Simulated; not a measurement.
**Sb: properties at the relaxed cell**

This session takes Sb and sets out to compute bands, density of states and charges and compare with the cell as listed.

Computed with an electronic-structure code (DFT PBE+D3(BJ), scalar-relativistic, plane waves, PAW, unless a step's input says otherwise).

1 further run of the same task is left out (set aside as unsound or not needed). Runs told in other sessions of the task aren't counted.

## (1) The structure to begin with

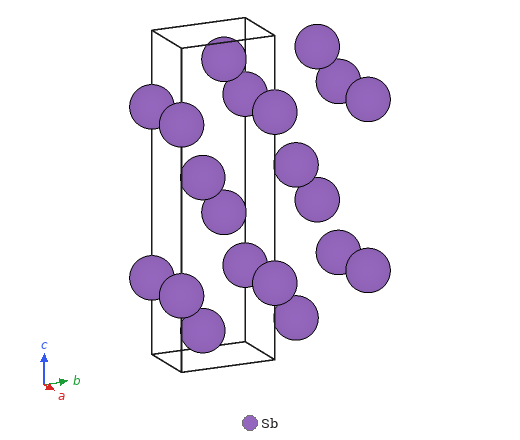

The starting structure, seen slightly off an axis (antimony purple). 1×2×1 cells are drawn. The cell drawn here is the conventional one.

As a file:

```cif
data_structure
_symmetry_space_group_name_H-M 'R-3m:H'
_symmetry_Int_Tables_number 166
_cell_length_a 4.3232
_cell_length_b 4.3232
_cell_length_c 11.0390
_cell_angle_alpha 90.000
_cell_angle_beta 90.000
_cell_angle_gamma 120.000
_cell_volume 178.68
loop_
_atom_site_label
_atom_site_type_symbol
_atom_site_symmetry_multiplicity
_atom_site_Wyckoff_symbol
_atom_site_fract_x
_atom_site_fract_y
_atom_site_fract_z
_atom_site_occupancy
Sb1 Sb 6 c 0.33333 0.66667 0.90282 1
```

This cell was relaxed beforehand with the same method: volume 29.78 Å³/atom, gap on the mesh none (metal).

## (2) Bands, states and charges

Input file input.yaml:

```yaml
crystal:
  lattice:
    - [2.1616083255, 1.2480051486, 3.6796745288]
    - [-2.1616083255, 1.2480051486, 3.6796745288]
    - [0.0, -2.4960102972, 3.6796745288]
  atoms:
    - { symbol: Sb, position: [0.2361487235, 0.2361487235, 0.2361487235] }
    - { symbol: Sb, position: [0.7638512765, 0.7638512765, 0.7638512765] }
basis:
  ecutwfc: 420
kpoints:
  mp_grid: { grid: [12, 12, 12] }
  band_path:
    path:
      - [[0.0, 0.0, 0.0], [0.5, 0.5, 0.5], [0.75664617, 0.24335383, 0.5]]
      - [[0.5, -0.24335383, 0.24335383], [0.5, 0.0, 0.0], [0.0, 0.0, 0.0], [0.37167692, -0.37167692, 0.0]]
      - [[0.62832308, 0.0, 0.37167692], [0.5, 0.0, 0.5], [0.0, 0.0, 0.0]]
    npoints: 14
hamiltonian:
  xc: pbe
  dispersion: d3bj
scf:
  occupations: { method: gaussian, width: 0.1 }
  n_extra_bands: 6
output:
  forces: true
  stress: true
  eigenvalues: true
  populations: true
  dos: { projected: true, de: 0.02, nscf_kmesh: { grid: [18, 18, 18] } }
  bader: true
  write_density: true
  write_potential: true
  elf: true
  volumetric_format: npy
```

Run with:

```sh
$ dft run input.yaml --threads 1 --pin off --max-ram 2560MiB --backend cpu --events-out ev --progress --plain --runs-dir out
```

Standard output:

```text
Warning: RAYON_NUM_THREADS=1 ignored (pool sized by the plan → 1); use --threads N
scf.n_extra_bands = 6 over 15 filled bands (N_el = 30.0): the run solves 21 bands
Engine: dft, aarch64-unknown-linux-gnu
Pseudopotentials: kind: paw
Pseudopotential: Sb, paw, valence charge 15, recommended cutoff 420 eV (normal), Sb.paw
Functional definition: PBE
  parameter kappa = 0.804
  parameter beta = 0.06672455060314922
  exchange = pbe_x(kappa = kappa, mu = beta*pi^2/3)
  correlation = pbe_c(beta = beta)
Crystal: 2 atoms, lattice volume = 59.560 Å³
Basis set: ecut = 420 eV, 1183 PW (Γ), exchange–correlation on 60×60×60 points (8 copies of the dense FFT grid, shifted against one another)
Bands: 21, of which v1, the nominal top of the filled ones, is band 15 counted from 1 (14 counted from 0)
Symmetry: 12 space group operations
Space group: R-3m (ITA 166), of the structure as read, at distance tolerance 3.9e-5 Å
k-points: 189 of 1728
Non-local potential: Sb, projectors of the file, l = 0: 2, l = 1: 2, l = 2: 2, l = 3: 2
PAW form: soft (Blöchl's): semilocal exchange-correlation on the pseudo side does not see the compensation charge
PAW one-centre angular grid: Sb, 590 points (default); XC on 64 Gauss nodes
Initial density: superposition of atomic densities (neutral atoms: chi_scale 0, normalization atom), corrected by the library's trained network
Initial wavefunctions: pseudopotential atomic-orbital guess
Functional: x = pbe(κ = 0.804, μ = 0.2195149727645171), c = pbe(β = 0.06672455060314922)
SCF iter   1: F=—  HF=-12969.907733 eV  |F-HF|=—  |Δ(HF+E_count)|=         —  Δρ=1.90e-3  dr2=2.25e-3  ethr=1.77e-3  ⟨swp⟩=6.8  Hψ=21096  notcnv=0  defer=9
preconditioner: auto → Kerker (q_TF=auto, 2.434 Å⁻¹)  [metal: Δε(μ)=0.027 eV  Ē_g=10.252 eV  σ=0.100 eV  W_gap=0.15  n_scr=14 (ndim 8)  ℏωp=15.2 eV  f_vac=0.001  D(μ)=0.13/eV (n_scr^D=0)]
SCF iter   2: F=—  HF=-12969.906400 eV  |F-HF|=—  |Δ(HF+E_count)|=   1.33e-3  Δρ=1.06e-3  dr2=5.53e-4  ethr=7.51e-6  ⟨swp⟩=2.4  Hψ=8479  notcnv=0  defer=9
SCF iter   3: F=—  HF=-12969.906442 eV  |F-HF|=—  |Δ(HF+E_count)|=   4.20e-5  Δρ=3.84e-4  dr2=6.95e-5  ethr=1.84e-6  ⟨swp⟩=2.3  Hψ=6007  notcnv=0  defer=9
SCF iter   4: F=—  HF=-12969.906456 eV  |F-HF|=—  |Δ(HF+E_count)|=   1.38e-5  Δρ=1.42e-4  dr2=1.02e-5  ethr=2.32e-7  ⟨swp⟩=3.0  Hψ=6259  notcnv=0  defer=9
SCF iter   5: F=—  HF=-12969.906456 eV  |F-HF|=—  |Δ(HF+E_count)|=   7.22e-7  Δρ=2.62e-5  dr2=7.06e-7  ethr=3.40e-8  ⟨swp⟩=2.0  Hψ=6520  notcnv=0  defer=9
SCF iter   6: F=-12969.906457 eV  HF=-12969.906457 eV  |F-HF|=1.69e-8  |Δ(HF+E_count)|=   4.54e-7  Δρ=1.09e-5  dr2=8.06e-8  ethr=3.33e-10  ⟨swp⟩=13.4  Hψ=31197  notcnv=0
SCF 1 converged in 6 iterations: F = -12969.906457 eV  dr2 = 8.06e-8
NSCF: frozen V_eff on 101 k-points
NSCF: frozen V_eff on 580 k-points
SCF converged after 6 iterations
Free energy (F): -12969.906457 eV
Harris-Foulkes:  -12969.906457 eV  (|F-HF|=1.69e-8)
Internal energy: -12969.905794 eV  (E = F + TS)
E sigma→0 (E₀):  -12969.906125 eV
Entropy (-TS):   -0.000663 eV (-0.332 meV/atom)
Fermi energy:    10.223970 eV
--- Per-component energies (eV) ---
  E_band       = -332.757830
  E_kinetic    = 414.226476
  E_local      = -3160.745901  (includes V_loc(G=0)·N_el)
  E_nonlocal   = 724.391342
  E_hartree    = 1435.395130
  E_xc         = -277.109556
  E_vxc        = -192.796234  (∫ρ·V_xc dr)
  E_paw        = -9150.585420  (= ΣΔE_a)
  E_vpaw       = -988.626502  (= ΣTr[D̂ρ^β])
  E_aug_tail   = -0.000003  (compensation charges beyond the density's cutoff)
  E_ewald      = -2954.518429
  E_disp       = -0.959432  (pairwise vdW)
  E_smearing   = -0.000663  (= −TS)
  E_closure    = 0.000000  (closes the sum)
  Σ components = -12969.906457   (vs F -12969.906457, Δ=0.00e0)
--- Forces (eV/Å), atoms counted from 1 ---
  atom   1  Sb     0.00000000    -0.00000000     0.00452705
  atom   2  Sb    -0.00000000     0.00000000    -0.00452705
  max |Σ_I F_I| component: 9.25e-18 eV/Å
--- Stress (GPa, compression-positive) ---
        0.001157      -0.000000      -0.000000
       -0.000000       0.001157       0.000000
       -0.000000      -0.000000       0.014905
  P = ⅓ Tr σ = 0.0057 GPa (0.057 kbar)
--- Band table (eV; the first three rows and the last of 189) ---
  k-point 0: bands = ["-19.1735", "-19.1735", "-19.0860", "-19.0860", "-19.0656", "-18.9751", "-18.9751", "-18.9689", "-18.8930", "-18.8930", "-2.4811", "5.5557", "8.2923", "8.4390", "8.4390", "12.6275", "13.0964", "13.0964", "15.2620", "15.2620", "15.3969"]
  k-point 1: bands = ["-19.1702", "-19.1694", "-19.0845", "-19.0838", "-19.0638", "-18.9769", "-18.9764", "-18.9707", "-18.8972", "-18.8964", "-2.4040", "5.1760", "8.3161", "8.4311", "8.6244", "12.5293", "12.8655", "12.8722", "14.9754", "15.2902", "15.3030"]
  k-point 2: bands = ["-19.1608", "-19.1573", "-19.0803", "-19.0774", "-19.0585", "-18.9822", "-18.9808", "-18.9756", "-18.9092", "-18.9064", "-2.1732", "4.3086", "8.3392", "8.4172", "8.9899", "12.1485", "12.2989", "12.3360", "14.8449", "15.4067", "15.6330"]
  k-point 188: bands = ["-19.1117", "-19.1117", "-19.0625", "-19.0625", "-19.0398", "-18.9929", "-18.9929", "-18.9927", "-18.9596", "-18.9596", "-0.7131", "1.0990", "9.0076", "9.0076", "9.8380", "10.2065", "10.2065", "11.1838", "17.6340", "19.3414", "19.3414"]
--- Löwdin populations: 2 sites ---
  site symbol       q [e]
     0     Sb     14.9646
     1     Sb     14.9646
  spilling = 0.002362 (of n_electrons = 30.000000)
--- Bader charges: 2 sites ---
  site symbol  charge [e]  shift [e]
     0     Sb      0.0000     0.0000
     1     Sb      0.0000     0.0000
  estimated error of the sums over rays = 1.9e-4 e
```

Run time: 42 s. Hardware: 1 thread of Arm Neoverse V2, shared host; peak memory 0.64 GiB.

By site:

```tsv
atom	Löwdin electrons	Bader charge (e)	Bader volume (Å³)
Sb1	14.96	-0.00	29.8
Sb2	14.96	+0.00	29.8
```

bands.tsv at the labelled points (eV, zero at the Fermi level; the bands nearest the Fermi level):

| point | band 12 | band 13 | band 14 | band 15 | band 16 | band 17 | band 18 | band 19 |
| --- | --- | --- | --- | --- | --- | --- | --- | --- |
| Γ | -4.67 | -1.93 | -1.78 | -1.78 | 2.40 | 2.87 | 2.87 | 5.04 |
| T | -9.12 | -1.22 | -1.22 | -0.39 | -0.02 | -0.02 | 0.96 | 7.41 |
| H2 | -9.02 | -4.98 | -4.90 | -0.52 | 0.63 | 4.75 | 4.79 | 6.18 |
| H0 | -9.02 | -4.98 | -4.90 | -0.52 | 0.63 | 4.75 | 4.79 | 6.18 |
| L | -9.68 | -1.71 | -1.54 | -0.29 | -0.11 | 0.27 | 0.31 | 7.96 |
| Γ | -4.67 | -1.93 | -1.78 | -1.78 | 2.40 | 2.87 | 2.87 | 5.04 |
| S0 | -9.03 | -5.32 | -3.16 | -2.86 | 2.92 | 3.43 | 4.09 | 6.17 |
| S2 | -9.03 | -5.32 | -3.16 | -2.86 | 2.92 | 3.43 | 4.09 | 6.17 |
| F | -7.83 | -5.54 | -3.73 | -3.69 | 1.67 | 5.11 | 5.51 | 7.17 |
| Γ | -4.67 | -1.93 | -1.78 | -1.78 | 2.40 | 2.87 | 2.87 | 5.04 |

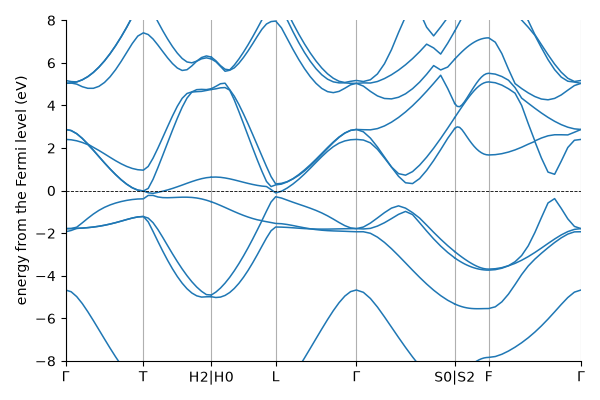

Bands along the path. Deeper bands lie below the window drawn.

Counts of states by energy window (eV from the Fermi level), total and by projection:

```
from  to  total  Sb 5s  Sb 5p
  -8  -7   0.46   0.36   0.10
  -7  -6   0.18   0.14   0.04
  -6  -5   0.36   0.06   0.30
  -5  -4   0.87   0.04   0.83
  -4  -3   1.41   0.07   1.33
  -3  -2   1.44   0.10   1.33
  -2  -1   1.31   0.13   1.16
  -1   0   0.67   0.10   0.56
   0   1   1.04   0.12   0.88
   1   2   1.18   0.11   0.98
   2   3   1.40   0.08   1.06
   3   4   1.29   0.04   0.91
   4   5   1.57   0.02   0.77
```

The solved bands begin to run out at 5.1 eV, so nothing above is shown.

Below -8 eV lie 23 or so more states.

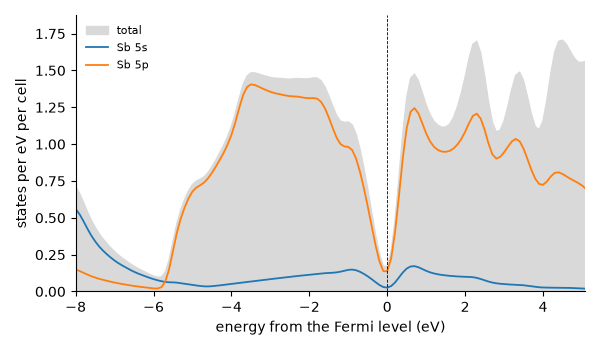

Total and projected density of states, smoothed over about 0.40 eV.

Axes a, b and c in the maps are those of this run's conventional cell (a, b, c = 4.323, 4.323, 11.039 Å).

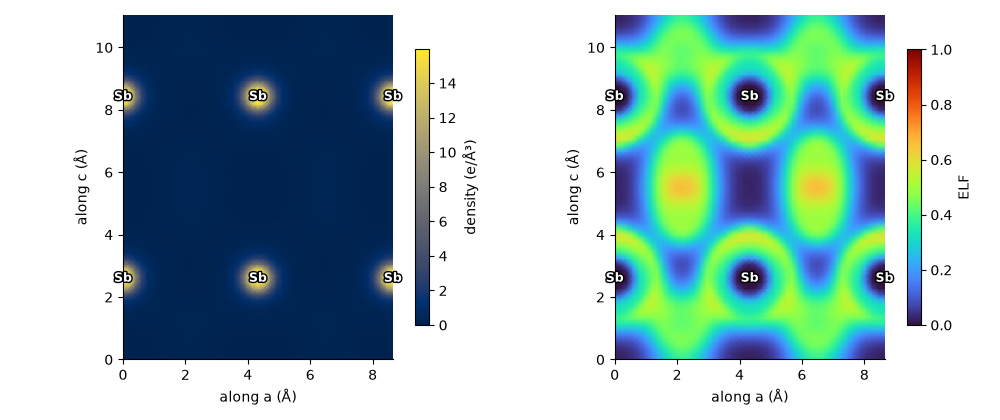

Density (left) and ELF (right) in a lattice plane of the grid's cell (edges 4.32 and 11.04 Å, at 0.000 of the third edge), which holds Sb. Only atoms in the plane are labelled; the density scale stops at 15.95 e/Å³. Both are smooth fields of the valence electrons: close to the nuclei they are not physical.

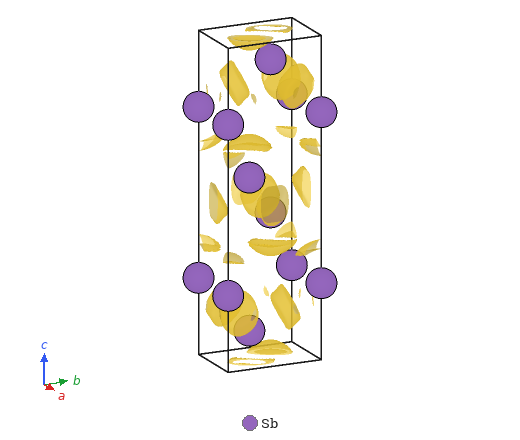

Surface of ELF = 0.53, drawn in one cell.

Maxima of ELF outside the ion cores: 0.66 on the Sb–Sb line, 1.5 Å from Sb; 0.59 beside Sb, off the lines to its neighbours, 1.3 Å from Sb.

## (3) A further run, with the input changed

Input file input.yaml:

```yaml
crystal:
  lattice:
    - [2.1616083255, 1.2480051486, 3.6796745288]
    - [-2.1616083255, 1.2480051486, 3.6796745288]
    - [0.0, -2.4960102972, 3.6796745288]
  atoms:
    - { symbol: Sb, position: [0.2361487235, 0.2361487235, 0.2361487235] }
    - { symbol: Sb, position: [0.7638512765, 0.7638512765, 0.7638512765] }
basis:
  ecutwfc: 420
kpoints:
  mp_grid: { grid: [12, 12, 12] }
hamiltonian:
  xc: pbe
  dispersion: d3bj
  hubbard: { sites: [{ species: Sb, l: f, u_eff: 4.0 }] }
scf:
  occupations: { method: gaussian, width: 0.1 }
  max_iter: 50
output:
  forces: true
  eigenvalues: true
  stress: true
```

Run with:

```sh
$ dft run input.yaml --threads 1 --pin off --max-ram 2560MiB --backend cpu --events-out ev --progress --plain --runs-dir out
```

Standard output:

```text
Error: inconsistent input (hamiltonian.hubbard.sites[].l, hamiltonian.hubbard.sites[].shell): the file of Sb doesn't list 4f, and it can't be added: PBE doesn't bind the shell 4f of the free atom, whose level lies at +1.08 eV. Type an atom or ion with it (hamiltonian.pseudopotentials.projection_atoms), take another file or name another shell
```

It took 0.09 s on 1 thread of Arm Neoverse V2, shared host; peak memory 0.075 GiB.

## (4) What went wrong

The program refused the input before any cycle. It says: «inconsistent input (hamiltonian.hubbard.sites[].l, hamiltonian.hubbard.sites[].shell): the file of Sb doesn't list 4f, and it can't be added: PBE doesn't bind the shell 4f of the free atom, whose level lies at +1.08 eV ...»

In the input, hamiltonian.hubbard.sites is [{species: Sb, l: f, u_eff: 4.0}]. There is no such shell to put a U on.

The cure: delete hamiltonian.hubbard.sites.

(Continued in part 2 of 2.)
